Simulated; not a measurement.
## KSrYWO6 (F-43m): band gap by G0W0 on PBE

How far does one-shot GW move the PBE gap of KSrYWO6 (F-43m)?

Calculated with an electronic-structure code; PBE, then G0W0 on it, plane waves, PAW.

### Step 1. Starting point

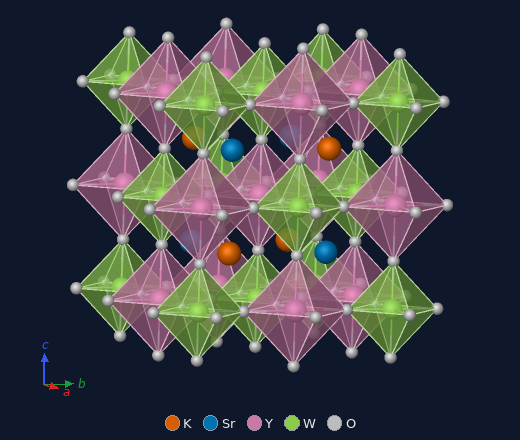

Start, viewed slightly off an axis; potassium orange, strontium blue, yttrium pink, tungsten green, oxygen light grey. This picture shows the conventional cell, with its axes. Some periodic images of atoms are drawn too.

The cell and positions are those that the Materials Project relaxed with its own functionals (PBE, PBE+U or r2SCAN), kept fixed. At the settings of the band run the largest force is still 0.43 eV/Å. Spin-orbit coupling is left out unless a step names it.

### Step 2. Bands along the symmetry lines

The cheap functional maps the bands first; the places of the edges decide which points the dearer methods must see.

This step: DFT, PBE, plane waves, PAW; PAW set soft_1.

input.yaml

```yaml
crystal:
  lattice:
    - [0.0, 4.19349146, 4.19349146]
    - [4.19349146, 0.0, 4.19349146]
    - [4.19349146, 4.19349146, 0.0]
  atoms:
    - { symbol: K, position: [0.25, 0.25, 0.25] }
    - { symbol: Sr, position: [0.75, 0.75, 0.75] }
    - { symbol: "Y", position: [0.5, 0.5, 0.5] }
    - { symbol: W, position: [0.0, 0.0, 0.0] }
    - { symbol: O, position: [0.76724227, 0.23275773, 0.23275773] }
    - { symbol: O, position: [0.23275773, 0.76724227, 0.76724227] }
    - { symbol: O, position: [0.76724227, 0.76724227, 0.23275773] }
    - { symbol: O, position: [0.23275773, 0.23275773, 0.76724227] }
    - { symbol: O, position: [0.23275773, 0.76724227, 0.23275773] }
    - { symbol: O, position: [0.76724227, 0.23275773, 0.76724227] }
kpoints:
  mp_grid: { grid: [6, 6, 6] }
  band_path:
    path:
      - [[0.0, 0.0, 0.0], [-0.5, -0.5, 0.0], [-0.375, -0.375, 0.25]]
      - [[-0.375, 0.0, 0.375], [0.0, 0.0, 0.0], [0.0, 0.0, 0.5], [-0.5, -0.25, 0.25], [-0.5, -0.5, 0.0]]
    npoints: 10
hamiltonian:
  xc: pbe
  pseudopotentials: { kind: paw, paw: { folder: soft_1 } }
scf:
  occupations: { method: fermi_dirac, width: 0.02 }
  n_extra_bands: 7
output:
  eigenvalues: true
  forces: true
  stress: true
  write_density: true
  write_potential: true
  elf: true
  volumetric_format: npy
```

Command:

```console
> dft run input.yaml --threads 2 --pin off --max-ram 92160MiB --backend cuda --events-out ev --progress --plain --runs-dir out --devices 1 --max-vram 13GiB
```

Numbers of over 12 decimals in the logs are rounded to 6 here.

The log of the run:

```text
scf.n_extra_bands = 7 over 40 filled bands (N_el = 80.0): the run solves 47 bands
GPUs: using 1 of 1 available (devices: 1).
Engine: dft, x86_64-unknown-linux-gnu
Pseudopotentials: kind: paw
Pseudopotential: K, paw, valence charge 9, recommended cutoff 420 eV (normal), soft_1/K.paw
Pseudopotential: Sr, paw, valence charge 10, recommended cutoff 420 eV (normal), soft_1/Sr.paw
Pseudopotential: Y, paw, valence charge 11, recommended cutoff 420 eV (normal), soft_1/Y.paw
Pseudopotential: W, paw, valence charge 14, recommended cutoff 420 eV (normal), soft_1/W.paw
Pseudopotential: O, paw, valence charge 6, recommended cutoff 420 eV (normal), soft_1/O.paw
Functional definition: PBE
  parameter kappa = 0.804
  parameter beta = 0.066725
  exchange = pbe_x(kappa = kappa, mu = beta*pi^2/3)
  correlation = pbe_c(beta = beta)
device memory: the entry about to start is reckoned to put 2.5 GiB on a device that reports 47.9 GiB free (of which the cap on the GPU budget leaves the run 13.0 GiB)
GPU FFT provider: cuFFT
GPU libraries: cuBLAS 13.8.2, cuFFT 12.4.0, cuSOLVER 12.3.4
Crystal: 10 atoms, lattice volume = 147.488 Å³
Basis set: ecut = 420 eV, 2891 PW (Γ), exchange–correlation on 80×80×80 points (8 copies of the dense FFT grid, shifted against one another)
Bands: 47, of which v1, the nominal top of the filled ones, is band 40 counted from 1 (39 counted from 0)
Symmetry: 24 space group operations
Space group: F-43m (ITA 216), of the structure as read, at distance tolerance 5.3e-5 Å
k-points: 16 of 216 (time reversal used)
Non-local potential: K, projectors of the file, l = 0: 3, l = 1: 2, l = 2: 2
Non-local potential: Sr, projectors of the file, l = 0: 3, l = 1: 2, l = 2: 2
Non-local potential: Y, projectors of the file, l = 0: 3, l = 1: 2, l = 2: 2, l = 3: 1
Non-local potential: W, projectors of the file, l = 0: 3, l = 1: 2, l = 2: 2, l = 3: 1
Non-local potential: O, projectors of the file, l = 0: 2, l = 1: 2, l = 2: 1
PAW form: soft (Blöchl's): semilocal exchange-correlation on the pseudo side does not see the compensation charge
PAW one-centre angular grid: K, 110 points (default); XC on 64 Gauss nodes
PAW one-centre angular grid: Sr, 110 points (default); XC on 64 Gauss nodes
PAW one-centre angular grid: Y, 590 points (default); XC on 64 Gauss nodes
PAW one-centre angular grid: W, 590 points (default); XC on 64 Gauss nodes
PAW one-centre angular grid: O, 110 points (default); XC on 64 Gauss nodes
Initial density: superposition of atomic densities (chi_scale 0.1, normalization cell, long waves kept (reshape's long-wave potential 0.02 eV rms))
Initial wavefunctions: pseudopotential atomic-orbital guess
GPU buffer pool allocated for 64000 grid points (all kernels)
GPU transforms: local potential and band sums: pruned to the plane-wave sphere, on 40×40×40
Functional: x = pbe(κ = 0.804, μ = 0.219515), c = pbe(β = 0.066725)
SCF iter   1: F=—  HF=-22740.215860 eV  |F-HF|=—  |Δ(HF+E_count)|=         —  Δρ=8.20e-2  dr2=2.63e1  ethr=3.10e-3  ⟨swp⟩=11.3  Hψ=3723  notcnv=0
preconditioner: auto → Resta (q_TF=auto, 2.464 Å⁻¹)  ε∞=4.1  [insulator: Δε(μ)=3.178 eV  Ē_g=14.034 eV  σ=0.020 eV  W_gap=1.00  n_scr=26 (ndim 8)  ℏωp=24.8 eV  f_vac=0.000  D(μ)=0.00/eV (n_scr^D=0)  ε∞_Penn≈4.1]
SCF iter   2: F=—  HF=-22733.868393 eV  |F-HF|=—  |Δ(HF+E_count)|=    6.35e0  Δρ=3.24e-2  dr2=1.79e0  ethr=3.10e-3  ⟨swp⟩=3.8  Hψ=1981  notcnv=0  defer=36
SCF iter   3: F=—  HF=-22733.537706 eV  |F-HF|=—  |Δ(HF+E_count)|=   3.31e-1  Δρ=1.31e-2  dr2=2.42e-1  ethr=2.24e-3  ⟨swp⟩=3.5  Hψ=1240  notcnv=0  defer=37
SCF iter   4: F=—  HF=-22733.540270 eV  |F-HF|=—  |Δ(HF+E_count)|=   2.56e-3  Δρ=5.88e-3  dr2=4.29e-2  ethr=3.02e-4  ⟨swp⟩=2.4  Hψ=1303  notcnv=0  defer=37
SCF iter   5: F=—  HF=-22733.557985 eV  |F-HF|=—  |Δ(HF+E_count)|=   1.77e-2  Δρ=1.48e-3  dr2=3.95e-3  ethr=5.36e-5  ⟨swp⟩=3.3  Hψ=1383  notcnv=0  defer=37
SCF iter   6: F=—  HF=-22733.559436 eV  |F-HF|=—  |Δ(HF+E_count)|=   1.45e-3  Δρ=5.51e-4  dr2=9.12e-4  ethr=4.94e-6  ⟨swp⟩=2.4  Hψ=1298  notcnv=0  defer=37
SCF iter   7: F=—  HF=-22733.559284 eV  |F-HF|=—  |Δ(HF+E_count)|=   1.51e-4  Δρ=9.42e-5  dr2=2.31e-5  ethr=1.14e-6  ⟨swp⟩=2.0  Hψ=807  notcnv=0  defer=37
SCF iter   8: F=—  HF=-22733.559161 eV  |F-HF|=—  |Δ(HF+E_count)|=   1.23e-4  Δρ=2.20e-5  dr2=1.14e-6  ethr=2.88e-8  ⟨swp⟩=2.2  Hψ=1184  notcnv=0  defer=37
SCF iter   9: F=-22733.559162 eV  HF=-22733.559162 eV  |F-HF|=3.31e-9  |Δ(HF+E_count)|=   1.01e-6  Δρ=5.74e-6  dr2=7.06e-8  ethr=1.25e-10  ⟨swp⟩=20.6  Hψ=8138  notcnv=0
SCF 1 converged in 9 iterations: F = -22733.559162 eV  dr2 = 7.06e-8
  greatest PAW one-centre occupation: 1.000 electrons in one spin orbital (limit 2), on the W atom at site 3 (counted from 0), in its partial waves of l = 0
device memory: the entry about to start is reckoned to put 2.0 GiB on a device that reports 59.2 GiB free (of which the cap on the GPU budget leaves the run 13.0 GiB)
NSCF: frozen V_eff on 62 k-points
SCF converged after 9 iterations
Free energy (F): -22733.559162 eV
Harris-Foulkes:  -22733.559162 eV  (|F-HF|=3.31e-9)
Internal energy: -22733.559162 eV  (E = F + TS)
E sigma→0 (E₀):  -22733.559162 eV
Fermi energy:    9.021277 eV
--- Per-component energies (eV) ---
  E_band       = -516.306723
  E_kinetic    = 2228.433858
  E_local      = -4925.749245  (includes V_loc(G=0)·N_el)
  E_nonlocal   = 558.548630
  E_hartree    = 1729.253965
  E_xc         = -1188.310537
  E_vxc        = -1307.828939  (∫ρ·V_xc dr)
  E_paw        = -15839.204262  (= ΣΔE_a)
  E_vpaw       = -528.222556  (= ΣTr[D̂ρ^β])
  E_aug_tail   = 0.004742  (compensation charges beyond the density's cutoff)
  E_ewald      = -5296.536313
  E_smearing   = -0.000000  (= −TS)
  E_closure    = 0.000000  (closes the sum)
  Σ components = -22733.559162   (vs F -22733.559162, Δ=0.00e0)
--- Forces (eV/Å), atoms counted from 1 ---
  atom   1  K     -0.00000000     0.00000000     0.00000000
  atom   2  Sr     0.00000000    -0.00000000    -0.00000000
  atom   3  Y     -0.00000000     0.00000000    -0.00000000
  atom   4  W      0.00000000     0.00000000     0.00000000
  atom   5  O     -0.43196469    -0.00000000    -0.00000000
  atom   6  O      0.43196469     0.00000000     0.00000000
  atom   7  O     -0.00000000     0.00000000     0.43196469
  atom   8  O     -0.00000000    -0.00000000    -0.43196469
  atom   9  O      0.00000000    -0.43196469    -0.00000000
  atom  10  O     -0.00000000     0.43196469     0.00000000
  max |Σ_I F_I| component: 5.55e-17 eV/Å
--- Stress (GPa, compression-positive) ---
       -3.005336       0.000000      -0.000000
       -0.000000      -3.005336       0.000000
       -0.000000       0.000000      -3.005336
  P = ⅓ Tr σ = -3.0053 GPa (-30.053 kbar)
--- Band table (eV; the first three rows and the last of 16) ---
  k-point 0: bands = [... 36 lower, 7.2305, 7.7907, 7.7907, 7.7907, 10.2938, 10.2938, 10.2938, 12.6363, ... 3 higher]
  k-point 1: bands = [... 36 lower, 7.0668, 7.6742, 7.6742, 7.7320, 10.4801, 10.5438, 10.5438, 13.0179, ... 3 higher]
  k-point 2: bands = [... 36 lower, 6.9694, 7.4269, 7.4269, 7.5891, 10.8588, 10.9990, 10.9990, 13.6572, ... 3 higher]
  k-point 15: bands = [... 36 lower, 6.7209, 6.8895, 7.0741, 7.5922, 10.6871, 11.3754, 11.6456, 14.1526, ... 3 higher]
```

It took 5.8 s on 1 × NVIDIA H100 80GB HBM3 (shared by 6 runs) with 2 threads of AMD EPYC 7R13 (Zen 3), shared host; peak memory 1 GiB.

In the SCF lines HF is the Harris–Foulkes energy and dr2 the Hartree energy of the density residual, in eV; the loop may stop once dr2 is under the threshold and the program's other checks hold. Hψ counts applications of the Hamiltonian.

Numbers from this step:

* pressure: -3.005 GPa
* filled bands: 40
* gap: 2.462 eV
* valence top at: Γ
* conduction bottom at: X
* least direct gap: 2.498 eV

The gap is indirect, with the least direct gap 0.04 eV higher.

The electronic bands at the labelled points (eV, zero at the top of the highest nominally filled band):

```
    point  band 37  band 38  band 39  band 40  band 41  band 42  band 43  band 44
        Γ    -0.56     0.00     0.00     0.00     2.50     2.50     2.50     4.85
        X    -1.17    -0.71    -0.71    -0.04     2.46     3.86     3.86     6.31
        U    -0.95    -0.95    -0.80    -0.19     2.92     3.67     3.74     6.23
jump to K    -0.95    -0.95    -0.80    -0.19     2.92     3.67     3.74     6.23
        Γ    -0.56     0.00     0.00     0.00     2.50     2.50     2.50     4.85
        L    -0.73    -0.50    -0.50    -0.30     3.27     3.43     3.43     5.95
        W    -1.03    -1.02    -0.49    -0.35     3.26     3.27     3.85     6.37
        X    -1.17    -0.71    -0.71    -0.04     2.46     3.86     3.86     6.31
```

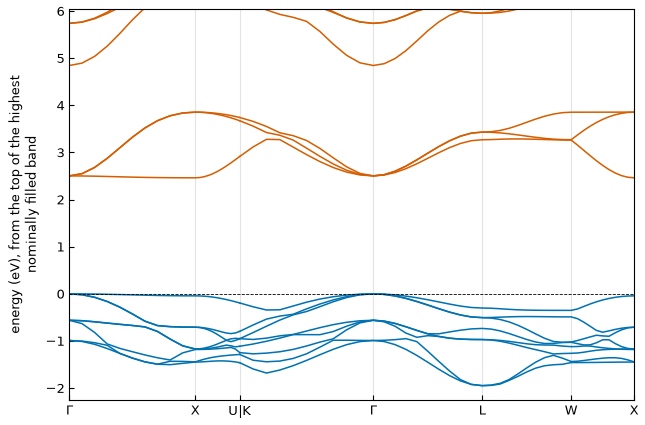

Electronic bands along the path; lines of filled and empty bands in two colours.

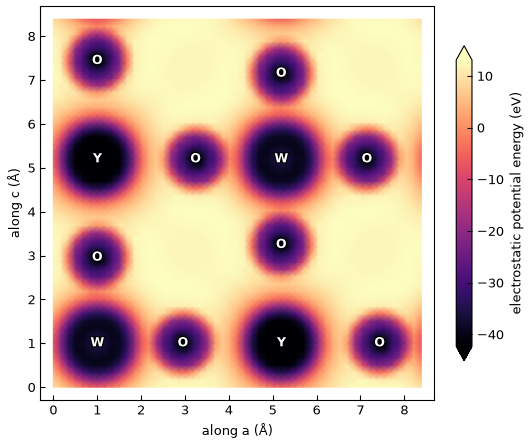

Electrostatic potential energy in the ac plane of the conventional cell at fractional y = 0.000, with atoms of Y and W and O within 0.2 Å of it. With pseudopotentials it is smooth inside the atoms' cores, unlike the true potential. The map starts off the cell's origin, so that atoms lie inside it.

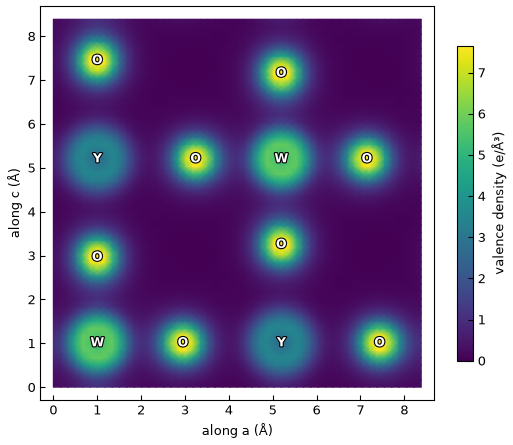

Valence density in the ac plane of the conventional cell at fractional y = 0.000, with atoms of Y and W and O within 0.2 Å of it. It is the smooth field of the valence electrons, not physical close to the nuclei. The map starts off the cell's origin, so that atoms lie inside it.

(Continued in part 2 of 2.)

[Paths, hosts, dates, memory and timing lines, banners, echoed tables and standing remarks are left out of the program output.]

[Logs are printed without paths, hosts, clocks, repeated set-up lines and the standing remarks that a program may print on its own settings, such as how far it seeks lower states.]

[Runs of the session that timed out or met a known fault of the program may be left out.]

[Cells called generated may have been cut or substituted from an entry of the Crystallography Open Database or the Materials Project.]

[Hosts, paths, dates, database ids (printed as entryN), source tags and the programs' standing remarks are cut or masked in the printed files.]
